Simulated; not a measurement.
# Magnetic state of hypothetical V3CdB from several starts

Does hypothetical V3CdB prefer parallel or opposed moments?

Program: an electronic-structure code. Level of theory: PBE; plane-wave spin-polarised DFT, collinear, default PAW files, relaxation of atoms and cell. Results are calculated unless marked as measured.

## (1) Starting point

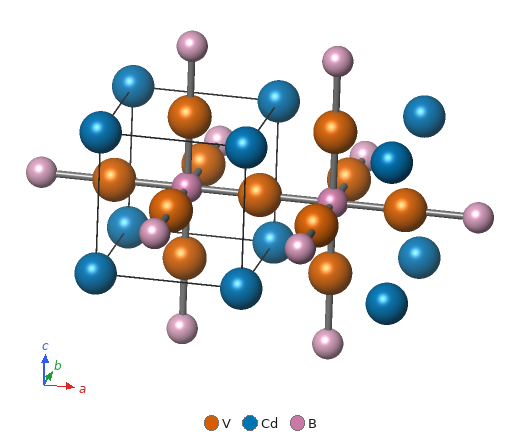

The cell as given, slightly off an axis (vanadium orange, cadmium blue, boron pink). 2×1×1 cells are drawn. Some periodic images of atoms are drawn too.

Structure file:

```cif
data_structure
_symmetry_space_group_name_H-M 'P 1'
_symmetry_Int_Tables_number 1
_cell_length_a 4.1844
_cell_length_b 4.1844
_cell_length_c 4.1844
_cell_angle_alpha 90.000
_cell_angle_beta 90.000
_cell_angle_gamma 90.000
_cell_volume 73.27
loop_
_atom_site_label
_atom_site_type_symbol
_atom_site_fract_x
_atom_site_fract_y
_atom_site_fract_z
_atom_site_occupancy
V1 V 0.00000 0.50000 0.50000 1
V2 V 0.50000 0.50000 0.00000 1
V3 V 0.50000 0.00000 0.50000 1
Cd4 Cd 0.00000 0.00000 0.00000 1
B5 B 0.50000 0.50000 0.50000 1
```

## (2) A first, coarse relaxation

Lattice and positions are set free, within the symmetry that the program keeps.

File input.yaml:

```yaml
crystal:
  lattice:
    - [4.184394, 0.0, 0.0]
    - [0.0, 4.184394, 0.0]
    - [0.0, 0.0, 4.184394]
  atoms:
    - { symbol: V, position: [0.0, 0.5, 0.5], spin: 1.5 }
    - { symbol: V, position: [0.5, 0.5, 0.0], spin: 1.5 }
    - { symbol: V, position: [0.5, 0.0, 0.5], spin: 1.5 }
    - { symbol: Cd, position: [0.0, 0.0, 0.0] }
    - { symbol: B, position: [0.5, 0.5, 0.5] }
magnetization:
  spin_polarized: true
kpoints:
  mp_grid: { grid: [8, 8, 8] }
hamiltonian:
  xc: pbe
scf:
  occupations: { method: fermi_dirac, width: 0.15 }
  lower_state_search: "off"
relax:
  adjacent_minimum: "off"
  f_tol: 0.05
  max_steps: 40
  cell: { stress_tol: 0.5 }
```

On the command line:

```bash
dft run input.yaml --threads 2 --pin off --max-ram 5120MiB --backend cpu --events-out ev --progress --plain --runs-dir out
```

Numbers of over 12 decimals in the logs are rounded to 6 here.

Output:

```text
band count auto-derived: 41 (N_el = 62.0; filled up to band 31; 40 by the electrons, moments and atoms)
Engine: dft, aarch64-unknown-linux-gnu
Pseudopotentials: kind: paw
Pseudopotential: V, paw, valence charge 13, recommended cutoff 420 eV (normal), V.paw
Pseudopotential: Cd, paw, valence charge 20, recommended cutoff 420 eV (normal), Cd.paw
Pseudopotential: B, paw, valence charge 3, recommended cutoff 420 eV (normal), B.paw
Functional definition: PBE
  parameter kappa = 0.804
  parameter beta = 0.066725
  exchange = pbe_x(kappa = kappa, mu = beta*pi^2/3)
  correlation = pbe_c(beta = beta)
Crystal: 5 atoms, lattice volume = 73.265 Å³
Basis set: ecut = 420 eV, 1365 PW (Γ), exchange–correlation on 60×60×60 points (8 copies of the dense FFT grid, shifted against one another)
Bands: 41, of which v1, the nominal top of the filled ones, is band 31 counted from 1 (30 counted from 0)
Symmetry: 48 space group operations
Space group: Pm-3m (ITA 221), of the structure as read, at distance tolerance 4.2e-5 Å
Magnetic group: BNS 221.92 (UNI 1594), of the structure as read, at distance tolerance 4.2e-5 Å
k-points: 35 of 512
Non-local potential: V, projectors of the file, l = 0: 3, l = 1: 2, l = 2: 3, l = 3: 1
Non-local potential: Cd, projectors of the file, l = 0: 3, l = 1: 2, l = 2: 2, l = 3: 1
Non-local potential: B, projectors of the file, l = 0: 2, l = 1: 2, l = 2: 1
PAW form: soft (Blöchl's): semilocal exchange-correlation on the pseudo side does not see the compensation charge
PAW one-centre angular grid: V, 590 points (default); XC on 64 Gauss nodes
PAW one-centre angular grid: Cd, 590 points (default); XC on 64 Gauss nodes
PAW one-centre angular grid: B, 110 points (default); XC on 64 Gauss nodes
Initial density: superposition of atomic densities (chi_scale 0.1, normalization cell)
Starting moments: Σ|m| = 4.5 μB on 3 of 5 sites
Initial wavefunctions: pseudopotential atomic-orbital guess
Functional: x = pbe(κ = 0.804, μ = 0.219515), c = pbe(β = 0.066725)
SCF iter   1: F=—  HF=-17152.199159 eV  |F-HF|=—  |Δ(HF+E_count)|=         —  Δρ=9.06e-2 (↑9.06e-2 ↓5.85e-2)  dr2=2.07e1  dr2_m=1.55e0  M=2.471 μB ∫|m|=2.631 μB  β_m=0.30  ethr=3.10e-3  ⟨swp⟩=4.7  Hψ=8664  notcnv=0
preconditioner: auto → Kerker (q_TF=auto, 2.653 Å⁻¹)  [metal: Δε(μ)=0.006 eV  Ē_g=5.979 eV  σ=0.150 eV  W_gap=0.01  n_scr=26 (ndim 8)  ℏωp=23.8 eV  f_vac=0.000  D(μ)=5.15/eV (n_scr^D=56)]
spin=Collinear: Kerker preconditioning applied to the charge; magnetization (m = ρ↑ − ρ↓) channel mixes plain (no charge-response kernel on spin).
SCF iter   2: F=—  HF=-17149.264442 eV  |F-HF|=—  |Δ(HF+E_count)|=    2.93e0  Δρ=5.17e-2 (↑5.17e-2 ↓4.30e-2)  dr2=8.58e0  dr2_m=7.81e-1  M=2.377 μB ∫|m|=2.571 μB  β_m=0.30  ethr=3.10e-3  ⟨swp⟩=2.5  Hψ=5213  notcnv=0
SCF iter   3: F=—  HF=-17147.484487 eV  |F-HF|=—  |Δ(HF+E_count)|=    1.78e0  Δρ=3.64e-2 (↑2.01e-2 ↓3.64e-2)  dr2=1.39e0  dr2_m=4.22e-1  M=2.239 μB ∫|m|=2.464 μB  β_m=0.30  ethr=3.10e-3  ⟨swp⟩=2.5  Hψ=5195  notcnv=0
SCF iter   4: F=—  HF=-17147.238659 eV  |F-HF|=—  |Δ(HF+E_count)|=   2.46e-1  Δρ=3.07e-2 (↑3.07e-2 ↓1.89e-2)  dr2=1.57e-1  dr2_m=3.89e-1  M=1.933 μB ∫|m|=2.163 μB  β_m=0.30  ethr=2.24e-3  ⟨swp⟩=2.2  Hψ=4625  notcnv=0
SCF iter   5: F=—  HF=-17147.252194 eV  |F-HF|=—  |Δ(HF+E_count)|=   1.35e-2  Δρ=2.13e-2 (↑2.13e-2 ↓1.83e-2)  dr2=5.92e-2  dr2_m=2.48e-1  M=1.808 μB ∫|m|=2.034 μB  β_m=0.30  ethr=2.53e-4  ⟨swp⟩=2.2  Hψ=4678  notcnv=0
SCF iter   6: F=—  HF=-17147.262571 eV  |F-HF|=—  |Δ(HF+E_count)|=   1.04e-2  Δρ=1.61e-2 (↑1.61e-2 ↓1.56e-2)  dr2=4.26e-3  dr2_m=1.68e-1  M=1.689 μB ∫|m|=1.909 μB  β_m=0.30  ethr=9.55e-5  ⟨swp⟩=2.0  Hψ=5457  notcnv=0
[...]
SCF iter  19: F=-17147.383080 eV  HF=-17147.383080 eV  |F-HF|=7.49e-10  |Δ(HF+E_count)|=   5.24e-9  Δρ=1.05e-6 (↑1.05e-6 ↓9.46e-7)  dr2=2.05e-9  dr2_m=1.87e-11  M=0.000 μB ∫|m|=0.000 μB  ethr=2.86e-11  ⟨swp⟩=1.6  Hψ=7495  notcnv=0
WARN: the starting moments were not kept: the SCF closed with an absolute magnetisation of 2.6e-5 μB, where they sum to 4.5 μB in size (3 sites). That is at most 0.1 of that sum. Measured as dr2_m measures the in/out step, that magnetisation stands 1.5e-10 eV from none, at or under the dr2_threshold of 1.0e-7 eV: it is no larger than a step whose dr2_m would equal this threshold. The system may hold no moment; this S [...]
SCF 1 converged in 19 iterations: F = -17147.383080 eV  dr2 = 2.05e-9
[...]
relax step   1: F+E_penalty+E_count = -17147.38307998 eV  Δ(F+E_penalty+E_count) = +0.000e0 eV  max|allowed force component| = 2.654e-28 eV/Å  Δτ_max = 0.0000 Å  P = -6.472 GPa  Ω = 73.265 Å³  (19 SCF iters, dr2 threshold 1.00e-7 eV, accepted)
[...]
relax step   2: F+E_penalty+E_count = -17147.45542918 eV  Δ(F+E_penalty+E_count) = -7.235e-2 eV  max|allowed force component| = 2.164e-29 eV/Å  Δτ_max = 0.0000 Å  P = +0.516 GPa  Ω = 69.685 Å³  energy of the carried Pulay correction = +2.294e-3 eV  (10 SCF iters, dr2 threshold 5.00e-7 eV, accepted)
[...]
relax step   4: F+E_penalty+E_count = -17147.45356517 eV  Δ(F+E_penalty+E_count) = +2.071e-3 eV  max|allowed force component| = 1.154e-29 eV/Å  Δτ_max = 0.0000 Å  P = -0.045 GPa  Ω = 69.937 Å³  stress off target by 4.47e-2 GPa  SCF on the basis re-selected at this cell (its energy is not comparable with the rows above)  (4 SCF iters)
basis re-selected at this cell: Δ(F+E_penalty+E_count) = +2.071e-3 eV, ΔP = -0.004 GPa vs the last step (what re-selecting the basis moved, of the pressure what is left beyond the Pulay correction that the steps carried, after the strain that the cell walked since its last selection, with what the two solves' SCF thresholds leave and, on support functions, any second-order correction that the steps lacked; it is no m [...]
SCF converged after 4 iterations
Magnetization: -0.0000 μB (31.0000 up, 31.0000 down)
Absolute magnetization: 0.0000 μB (∫|ρ↑−ρ↓|, with the PAW one-centre terms)
Spin contamination: 0.0000 ħ² per cell (⟨S²⟩ above its minimum at these occupations)
Per-site moments (μB) at R_I (Å): [(-3.4616089314347684e-6, 0.849762), (-3.461608931366698e-6, 0.849762), (-3.461608931327053e-6, 0.849762), (2.6051166969225924e-7, 1.201745), (5.107735775170668e-7, 0.849762)]
Free energy (F): -17147.453565 eV
Harris-Foulkes:  -17147.453565 eV  (|F-HF|=4.61e-9)
Internal energy: -17147.126462 eV  (E = F + TS)
E sigma→0 (E₀):  -17147.290013 eV
Entropy (-TS):   -0.327104 eV (-65.421 meV/atom)
Fermi energy:    14.941365 eV
--- Per-component energies (eV) ---
  E_band       = -864.161304
  E_kinetic    = 1558.896863
  E_local      = -5847.496835  (includes V_loc(G=0)·N_el)
  E_nonlocal   = -95.083992
  E_hartree    = 2702.030507
  E_xc         = -600.880465
  E_vxc        = -756.776223  (∫ρ·V_xc dr)
  E_paw        = -7495.266707  (= ΣΔE_a)
  E_vpaw       = -1127.764360  (= ΣTr[D̂ρ^β])
  E_aug_tail   = 0.000775  (compensation charges beyond the density's cutoff)
  E_ewald      = -7369.326607
  E_smearing   = -0.327104  (= −TS)
  E_closure    = -0.000000  (closes the sum)
  Σ components = -17147.453565   (vs F -17147.453565, Δ=0.00e0)
--- Forces (eV/Å), atoms counted from 1 ---
  atom   1  V     -0.00000000     0.00000000     0.00000000
  atom   2  V     -0.00000000     0.00000000    -0.00000000
  atom   3  V     -0.00000000     0.00000000     0.00000000
  atom   4  Cd     0.00000000     0.00000000     0.00000000
  atom   5  B     -0.00000000     0.00000000     0.00000000
  max |Σ_I F_I| component: 2.42e-29 eV/Å
--- Stress (GPa, compression-positive) ---
       -0.044714       0.000000      -0.000000
        0.000000      -0.044714      -0.000000
       -0.000000      -0.000000      -0.044714
  P = ⅓ Tr σ = -0.0447 GPa (-0.447 kbar)
--- Relaxed structure (3 steps of the walk, 3 accepted, 1 SCFs on fresh bases) ---
  F+E_penalty+E_count = -17147.45356517 eV   max|allowed force component| = 1.154e-29 eV/Å   (the final SCF, on the basis selected at the relaxed cell)
  cell:  # Å, volume = 69.9375 Å³
    - [4.120058, 0, 0]
    - [0, 4.120058, 0]
    - [0, 0, 4.120058]
  atoms:
    - { symbol: V, position: [0, 0.5, 0.5] }
    - { symbol: V, position: [0.5, 0.5, 0] }
    - { symbol: V, position: [0.5, 0, 0.5] }
    - { symbol: Cd, position: [0, 0, 0] }
    - { symbol: B, position: [0.5, 0.5, 0.5] }
```

The job ended after 34 s (2 threads of Arm Neoverse V1, shared host; peak memory 0.47 GiB; 66 s of CPU time).

Relaxation path:

| step | energy less that of the first step (eV) | largest force component (eV/Å) | pressure (GPa) | volume (Å³) |
| --- | --- | --- | --- | --- |
| 1 | 0.0000 | 0.0000 | -6.47 | 73.27 |
| 2 | -0.0723 | 0.0000 | 0.52 | 69.69 |
| 3 | -0.0726 | 0.0000 | -0.04 | 69.94 |
| 4* | -0.0705 | 0.0000 | -0.04 | 69.94 |

Relaxation steps marked * repeat the geometry before them on a plane-wave basis chosen anew for their cell, so energy and pressure can jump there.

The run keeps the 48 symmetry operations that it works with, so distortions that break them were not tested.

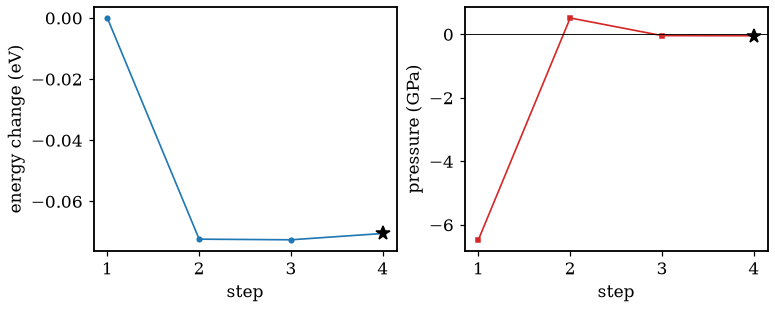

Energy and pressure along the relaxation. Stars mark steps on a basis chosen anew.

```
conventional cell, symmetrised  before  after  change
                         a (Å)   4.184  4.120  -1.5 %
                         b (Å)   4.184  4.120  -1.5 %
                         c (Å)   4.184  4.120  -1.5 %
              volume (Å³/atom)   14.65  13.99  -4.5 %
```

The relaxed structure:

```xyz
5
Lattice="4.1201 0.0000 0.0000 0.0000 4.1201 0.0000 0.0000 0.0000 4.1201" Properties=species:S:1:pos:R:3 pbc="T T T"
V     0.0000    2.0600    2.0600
V     2.0600    2.0600    0.0000
V     2.0600    0.0000    2.0600
Cd    0.0000    0.0000    0.0000
B     2.0600    2.0600    2.0600
```

The relaxation ends with a pressure of -0.04 GPa.

## (3) Relaxing the structure

This relaxation starts from the cell in which the run before ended, with a plane-wave basis chosen for that cell.

input.yaml, the sections that differ from step 2:

```yaml
crystal:
  lattice:
    - [4.12005776, 0.0, 0.0]
    - [0.0, 4.12005776, 0.0]
    - [0.0, 0.0, 4.12005776]
  atoms:
    - { symbol: V, position: [0.0, 0.5, 0.5], spin: 1.5 }
    - { symbol: V, position: [0.5, 0.5, 0.0], spin: 1.5 }
    - { symbol: V, position: [0.5, 0.0, 0.5], spin: 1.5 }
    - { symbol: Cd, position: [0.0, 0.0, 0.0] }
    - { symbol: B, position: [0.5, 0.5, 0.5] }
kpoints:
  mp_grid: { grid: [12, 12, 12] }
relax:
  adjacent_minimum: "off"
  f_tol: 0.01
  max_steps: 60
  cell: {}
# magnetization, hamiltonian, scf: as in step 2
```

Output:

```text
[...]
Crystal: 5 atoms, lattice volume = 69.937 Å³
Basis set: ecut = 420 eV, 1357 PW (Γ), exchange–correlation on 60×60×60 points (8 copies of the dense FFT grid, shifted against one another)
Bands: 41, of which v1, the nominal top of the filled ones, is band 31 counted from 1 (30 counted from 0)
Symmetry: 48 space group operations
[...]
k-points: 84 of 1728
[...]
Starting moments: Σ|m| = 4.5 μB on 3 of 5 sites
[...]
SCF iter   1: F=—  HF=-17152.589137 eV  |F-HF|=—  |Δ(HF+E_count)|=         —  Δρ=9.59e-2 (↑9.59e-2 ↓6.30e-2)  dr2=2.18e1  dr2_m=1.68e0  M=2.356 μB ∫|m|=2.509 μB  β_m=0.30  ethr=3.10e-3  ⟨swp⟩=4.7  Hψ=20884  notcnv=0
[...]
SCF iter  19: F=-17147.453619 eV  HF=-17147.453619 eV  |F-HF|=2.91e-10  |Δ(HF+E_count)|=   1.78e-9  Δρ=5.79e-7 (↑5.79e-7 ↓5.07e-7)  dr2=5.56e-10  dr2_m=8.72e-12  M=0.000 μB ∫|m|=0.000 μB  ethr=1.05e-11  ⟨swp⟩=1.0  Hψ=17482  notcnv=0
[...]
SCF 1 converged in 19 iterations: F = -17147.453619 eV  dr2 = 5.56e-10
[...]
relax step   1: F+E_penalty+E_count = -17147.45361941 eV  Δ(F+E_penalty+E_count) = +0.000e0 eV  max|allowed force component| = 6.306e-29 eV/Å  Δτ_max = 0.0000 Å  P = -0.046 GPa  Ω = 69.937 Å³  (19 SCF iters, dr2 threshold 1.00e-7 eV, accepted)
[...]
eigensolver tolerance schedule: the retry pair's looser diagonalisation over-reported the residual by 26793.77 of it (diagonalisation noise at 0.28 of the residual, at the tolerance the schedule requests for it); recorded, not acted on — ethr = c·dr2/N_el stays at c = 1.0e-1
[...]
SCF 2 converged in 4 iterations: F = -17147.453619 eV  dr2 = 8.42e-12
relax step   2: F+E_penalty+E_count = -17147.45361941 eV  Δ(F+E_penalty+E_count) = -1.928e-10 eV  max|allowed force component| = 6.124e-29 eV/Å  Δτ_max = 0.0000 Å  P = -0.046 GPa  Ω = 69.937 Å³  stress off target by 4.55e-2 GPa  SCF on the basis re-selected at this cell (its energy is not comparable with the rows above)  (4 SCF iters)
basis re-selected at this cell: Δ(F+E_penalty+E_count) = -1.928e-10 eV, ΔP = -0.000 GPa vs the last step (what re-selecting the basis moved, of the pressure what is left beyond the Pulay correction that the steps carried, after the strain that the cell walked since its last selection, with what the two solves' SCF thresholds leave and, on support functions, any second-order correction that the steps lacked; it is no  [...]
SCF converged after 4 iterations
Magnetization: 0.0000 μB (31.0000 up, 31.0000 down)
Absolute magnetization: 0.0000 μB (∫|ρ↑−ρ↓|, with the PAW one-centre terms)
[...]
Per-site moments (μB) at R_I (Å): [(1.378350754980234e-6, 0.849761913), (1.3783507551559093e-6, 0.849761913), (1.3783507549281204e-6, 0.849761913), (-1.0060059228290776e-7, 1.201745), (-1.96958663300409e-7, 0.849761913)]
Free energy (F): -17147.453619 eV
[...]
Internal energy: -17147.126565 eV  (E = F + TS)
E sigma→0 (E₀):  -17147.290092 eV
Entropy (-TS):   -0.327054 eV (-65.411 meV/atom)
Fermi energy:    14.941415 eV
[...]
--- Stress (GPa, compression-positive) ---
       -0.045536      -0.000000       0.000000
       -0.000000      -0.045536       0.000000
        0.000000       0.000000      -0.045536
  P = ⅓ Tr σ = -0.0455 GPa (-0.455 kbar)
--- Relaxed structure (1 steps of the walk, 1 accepted, 1 SCFs on fresh bases) ---
[...]
cell:  # Å, volume = 69.9375 Å³
    - [4.12005776, 0.0, 0.0]
    - [0.0, 4.12005776, 0.0]
    - [0.0, 0.0, 4.12005776]
  atoms:
    - { symbol: V, position: [0.0, 0.5, 0.5] }
    - { symbol: V, position: [0.5, 0.5, 0.0] }
    - { symbol: V, position: [0.5, 0.0, 0.5] }
    - { symbol: Cd, position: [0.0, 0.0, 0.0] }
    - { symbol: B, position: [0.5, 0.5, 0.5] }
```

The job ended after 42 s (2 threads; peak memory 0.6 GiB; 83 s of CPU time).

Little changed from the start: no atom moved by 0.005 Å and no cell edge by 0.1 %.

(Continued in part 2 of 2.)

[Logs and program files are shortened in this print: banners, set-up blocks, solver, clock and traceback lines can be left out without a mark of their own.]

[Logs are printed without paths, hosts, clocks, repeated set-up lines and the standing remarks that a program may print on its own settings, such as how far it seeks lower states.]

[Hosts, paths, dates, database ids (printed as entryN), source tags and the programs' standing remarks are cut or masked in the printed files.]

[Where a cell is said to come from a database of computed structures, the database is the Materials Project.]
